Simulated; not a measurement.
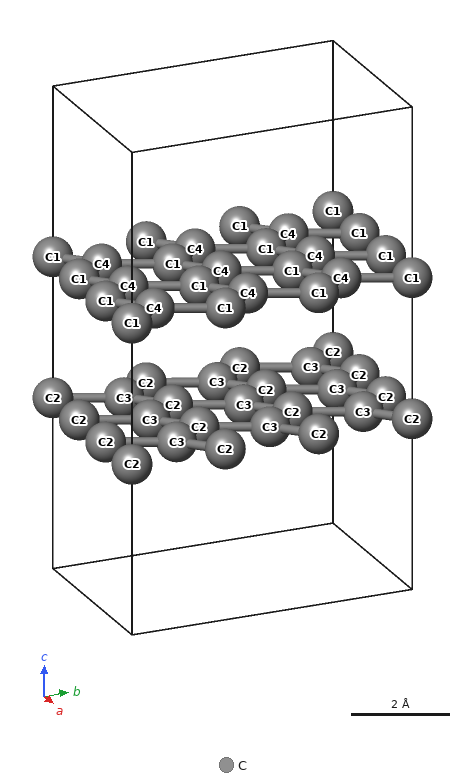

Fig. 1: The input geometry of run A (ball-and-stick view of the 3 × 3 repeat of the cell, with the vacuum cut short, seen slightly off an axis; atoms are numbered from 1 in the order of the input).

# Two runs on C

System: C (4 atoms in the cell).
Method of run A: DFT PBEsol+D3(BJ), scalar-relativistic, plane waves, PAW, PAW set soft_1, no spin polarisation.

The structure derives from a Materials Project entry. Text and figures count atoms from 1; the logs count them from 0 in places.

### Input, run A
```yaml
crystal:
  lattice:
    - [2.5751485654, 0.0, 0.0]
    - [-1.2875742827, 2.2301440761, 0.0]
    - [0.0, 0.0, 21.9467036482]
  atoms:
    - { symbol: C, position: [0.0, 0.0, 0.5668927955] }
    - { symbol: C, position: [0.0, 0.0, 0.4331072045] }
    - { symbol: C, position: [0.3333333333, 0.6666666667, 0.4307319445] }
    - { symbol: C, position: [0.6666666667, 0.3333333333, 0.5692680555] }
basis:
  ecutwfc: 520.0
kpoints:
  mp_grid: { grid: [18, 18, 2] }
hamiltonian:
  xc: pbesol
  pseudopotentials: { kind: paw, paw: { folder: soft_1 } }
  dispersion: d3bj
scf:
  occupations: { method: gaussian, width: 0.15 }
output:
  forces: true
  stress: true
  eigenvalues: true
```

Launched with:
```bash
dft run input.yaml --threads 2 --pin off --max-ram 4096MiB --backend cpu --events-out ev --progress --plain --runs-dir out
```

Hardware: 2 threads of Arm Neoverse N1, 98 GiB of memory available, shared host.

### Output, shortened to warnings, some set-up lines, iterations and results (run A)
```
Warning: [file] the record states the generating functional pbe (its physics header spells it `PBE`), which answers neither for hamiltonian.xc's functional nor for the pbesol family's — results may be inconsistent (PPs are generated against a specific XC)
Basis set: ecut = 520 eV, 3417 PW (Γ), exchange–correlation on 40×40×360 points (8 copies of the dense FFT grid, shifted against one another)
Symmetry: 12 space group operations
k-points: 74 of 648
Initial density: superposition of atomic densities (neutral atoms: chi_scale 0, normalization atom)
[...]
SCF iter   1: F=—  HF=-987.778842 eV  |F-HF|=—  |Δ(HF+E_count)|=         —  Δρ=5.60e-2  dr2=3.24e0  ethr=3.10e-3  ⟨swp⟩=6.8  Hψ=6370  notcnv=0
SCF iter   2: F=—  HF=-986.697350 eV  |F-HF|=—  |Δ(HF+E_count)|=    1.08e0  Δρ=1.99e-2  dr2=6.18e-1  ethr=3.10e-3  ⟨swp⟩=3.8  Hψ=3057  notcnv=0
SCF iter   3: F=—  HF=-986.446895 eV  |F-HF|=—  |Δ(HF+E_count)|=   2.50e-1  Δρ=4.90e-3  dr2=7.16e-2  ethr=3.10e-3  ⟨swp⟩=3.1  Hψ=2512  notcnv=0
SCF iter   4: F=—  HF=-986.428524 eV  |F-HF|=—  |Δ(HF+E_count)|=   1.84e-2  Δρ=2.02e-3  dr2=6.52e-3  ethr=4.47e-4  ⟨swp⟩=3.0  Hψ=1988  notcnv=0
SCF iter   5: F=—  HF=-986.427095 eV  |F-HF|=—  |Δ(HF+E_count)|=   1.43e-3  Δρ=3.83e-4  dr2=4.90e-4  ethr=4.07e-5  ⟨swp⟩=2.3  Hψ=1453  notcnv=0
SCF iter   6: F=—  HF=-986.426975 eV  |F-HF|=—  |Δ(HF+E_count)|=   1.20e-4  Δρ=8.52e-5  dr2=9.18e-6  ethr=3.06e-6  ⟨swp⟩=2.1  Hψ=1219  notcnv=0
SCF iter   7: F=—  HF=-986.426985 eV  |F-HF|=—  |Δ(HF+E_count)|=   9.76e-6  Δρ=1.13e-5  dr2=1.35e-7  ethr=5.74e-8  ⟨swp⟩=2.2  Hψ=1450  notcnv=0
SCF iter   8: F=-986.426985 eV  HF=-986.426985 eV  |F-HF|=5.40e-9  |Δ(HF+E_count)|=   1.19e-7  Δρ=2.16e-6  dr2=3.03e-9  ethr=6.25e-10  ⟨swp⟩=9.7  Hψ=6346  notcnv=0
SCF 1 converged in 8 iterations: F = -986.426985 eV  dr2 = 3.03e-9
SCF converged after 8 iterations
Free energy (F): -986.426985 eV
Harris-Foulkes:  -986.426985 eV  (|F-HF|=5.40e-9)
Internal energy: -986.425939 eV  (E = F + TS)
E sigma→0 (E₀):  -986.426462 eV
Entropy (-TS):   -0.001046 eV (-0.262 meV/atom)
Fermi energy:    -1.498189 eV
--- Per-component energies (eV) ---
  E_band       = -161.528509
  E_kinetic    = 338.499418
  E_local      = -8850.486767  (includes V_loc(G=0)·N_el)
  E_nonlocal   = 91.808051
  E_hartree    = 4256.926137
  E_xc         = -182.305481
  E_vxc        = -225.159163  (∫ρ·V_xc dr)
  E_paw        = -383.313393  (= ΣΔE_a)
  E_vpaw       = -30.040000  (= ΣTr[D̂ρ^β])
  E_aug_tail   = 0.000004  (compensation charges beyond the density's cutoff)
  E_ewald      = 3742.669128
  E_disp       = -0.307438  (pairwise vdW)
  E_core_change = 0.084402  (= ΣΔE_core)
  E_smearing   = -0.001046  (= −TS)
  E_closure    = -0.000000  (closes the sum)
  Σ components = -986.426985   (vs F -986.426985, Δ=0.00e0)
--- Forces (eV/Å), atoms counted from 1 ---
  atom   1  C      0.00000000     0.00000000     0.92355958
  atom   2  C     -0.00000000    -0.00000000    -0.92355958
  atom   3  C      0.00000000     0.00000000     0.69832393
  atom   4  C      0.00000000    -0.00000000    -0.69832393
  max |Σ_I F_I| component: 0.00e0 eV/Å
--- Stress (GPa, compression-positive) ---
      -14.902114      -0.000000      -0.000000
       -0.000000     -14.902114      -0.000000
       -0.000000      -0.000000       0.746376
  P = ⅓ Tr σ = -9.6860 GPa (-96.860 kbar)
```

For run B the input was changed thus:
```diff
-    - { symbol: C, position: [0.0, 0.0, 0.5668927955] }
-    - { symbol: C, position: [0.0, 0.0, 0.4331072045] }
+    - { symbol: C, position: [0.0, 0.0, 0.564542471] }
+    - { symbol: C, position: [0.0, 0.0, 0.435457529] }
```

Predict how the results change.

With the same functional and potentials, run B lies 34.6 meV per atom higher. The largest force goes from 0.924 to 1.759 eV/Å. The number of SCF iterations is the same.

### Output, shortened to warnings, some set-up lines, iterations and results (run B)
```
Warning: [file] the record states the generating functional pbe (its physics header spells it `PBE`), which answers neither for hamiltonian.xc's functional nor for the pbesol family's — results may be inconsistent (PPs are generated against a specific XC)
Basis set: ecut = 520 eV, 3417 PW (Γ), exchange–correlation on 40×40×360 points (8 copies of the dense FFT grid, shifted against one another)
Symmetry: 12 space group operations
k-points: 74 of 648
Initial density: superposition of atomic densities (neutral atoms: chi_scale 0, normalization atom)
[...]
SCF iter   1: F=—  HF=-987.614751 eV  |F-HF|=—  |Δ(HF+E_count)|=         —  Δρ=5.56e-2  dr2=3.19e0  ethr=3.10e-3  ⟨swp⟩=6.8  Hψ=6396  notcnv=0
SCF iter   2: F=—  HF=-986.554311 eV  |F-HF|=—  |Δ(HF+E_count)|=    1.06e0  Δρ=1.97e-2  dr2=6.14e-1  ethr=3.10e-3  ⟨swp⟩=3.7  Hψ=3053  notcnv=0
SCF iter   3: F=—  HF=-986.313657 eV  |F-HF|=—  |Δ(HF+E_count)|=   2.41e-1  Δρ=5.94e-3  dr2=9.80e-2  ethr=3.10e-3  ⟨swp⟩=3.1  Hψ=2519  notcnv=0
SCF iter   4: F=—  HF=-986.290037 eV  |F-HF|=—  |Δ(HF+E_count)|=   2.36e-2  Δρ=2.27e-3  dr2=7.42e-3  ethr=6.12e-4  ⟨swp⟩=2.9  Hψ=1892  notcnv=0
SCF iter   5: F=—  HF=-986.288573 eV  |F-HF|=—  |Δ(HF+E_count)|=   1.46e-3  Δρ=4.16e-4  dr2=5.36e-4  ethr=4.64e-5  ⟨swp⟩=2.4  Hψ=1488  notcnv=0
SCF iter   6: F=—  HF=-986.288446 eV  |F-HF|=—  |Δ(HF+E_count)|=   1.27e-4  Δρ=9.06e-5  dr2=1.13e-5  ethr=3.35e-6  ⟨swp⟩=2.2  Hψ=1228  notcnv=0
SCF iter   7: F=—  HF=-986.288446 eV  |F-HF|=—  |Δ(HF+E_count)|=   4.53e-7  Δρ=1.29e-5  dr2=2.20e-7  ethr=7.05e-8  ⟨swp⟩=2.3  Hψ=1443  notcnv=0
SCF iter   8: F=-986.288446 eV  HF=-986.288446 eV  |F-HF|=4.57e-9  |Δ(HF+E_count)|=   8.51e-8  Δρ=2.58e-6  dr2=5.61e-9  ethr=6.25e-10  ⟨swp⟩=9.7  Hψ=6362  notcnv=0
SCF 1 converged in 8 iterations: F = -986.288446 eV  dr2 = 5.61e-9
SCF converged after 8 iterations
Free energy (F): -986.288446 eV
Harris-Foulkes:  -986.288446 eV  (|F-HF|=4.57e-9)
Internal energy: -986.287395 eV  (E = F + TS)
E sigma→0 (E₀):  -986.287920 eV
Entropy (-TS):   -0.001051 eV (-0.263 meV/atom)
Fermi energy:    -1.528076 eV
--- Per-component energies (eV) ---
  E_band       = -161.340643
  E_kinetic    = 338.162820
  E_local      = -8921.927541  (includes V_loc(G=0)·N_el)
  E_nonlocal   = 91.882075
  E_hartree    = 4292.820694
  E_xc         = -182.275280
  E_vxc        = -225.123147  (∫ρ·V_xc dr)
  E_paw        = -383.256350  (= ΣΔE_a)
  E_vpaw       = -29.972205  (= ΣTr[D̂ρ^β])
  E_aug_tail   = 0.000004  (compensation charges beyond the density's cutoff)
  E_ewald      = 3778.531384
  E_disp       = -0.309604  (pairwise vdW)
  E_core_change = 0.084402  (= ΣΔE_core)
  E_smearing   = -0.001051  (= −TS)
  E_closure    = 0.000000  (closes the sum)
  Σ components = -986.288446   (vs F -986.288446, Δ=0.00e0)
--- Forces (eV/Å), atoms counted from 1 ---
  atom   1  C      0.00000000     0.00000000     1.75850930
  atom   2  C      0.00000000    -0.00000000    -1.75850930
  atom   3  C      0.00000000     0.00000000     1.49951373
  atom   4  C      0.00000000    -0.00000000    -1.49951373
  max |Σ_I F_I| component: 6.66e-16 eV/Å
--- Stress (GPa, compression-positive) ---
      -14.789904      -0.000000      -0.000000
       -0.000000     -14.789904      -0.000000
       -0.000000      -0.000000       0.535657
  P = ⅓ Tr σ = -9.6814 GPa (-96.814 kbar)
```

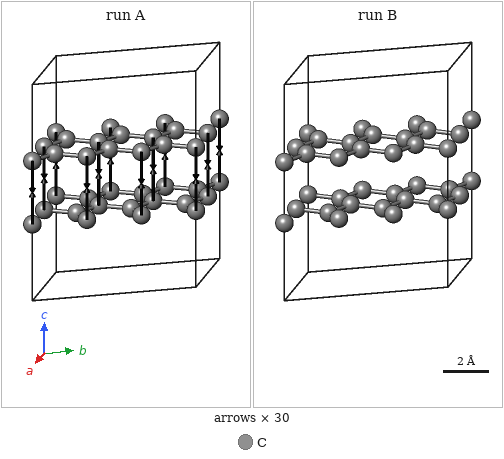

Fig. 2: The two input geometries at one scale (ball-and-stick view of the 2 × 3 repeat of the cell, with the vacuum cut short, seen slightly off an axis). The black arrows on the first give the shifts of the atoms relative to the cell, magnified 30 times. The largest moves, 0.052 Å, are those of C atoms. The cell stays as it was.

### The two runs side by side

| quantity | run A | run B |
| --- | --- | --- |
| outcome | converged | converged |
| free energy per atom (eV) | −246.6067 | −246.5721 |
| gap on the mesh (eV) | 0.00 | 0.00 |
| pressure (GPa) | −9.69 | −9.68 |
| largest force (eV/Å) | 0.924 | 1.759 |
| SCF iterations | 8 | 8 |
| irreducible k-points | 74 | 74 |
| plane waves at Γ | 3417 | 3417 |
| wall time (shared host) | 9.2 s | 9 s |

For both runs: Warnings: the PAW datasets were made with another functional.
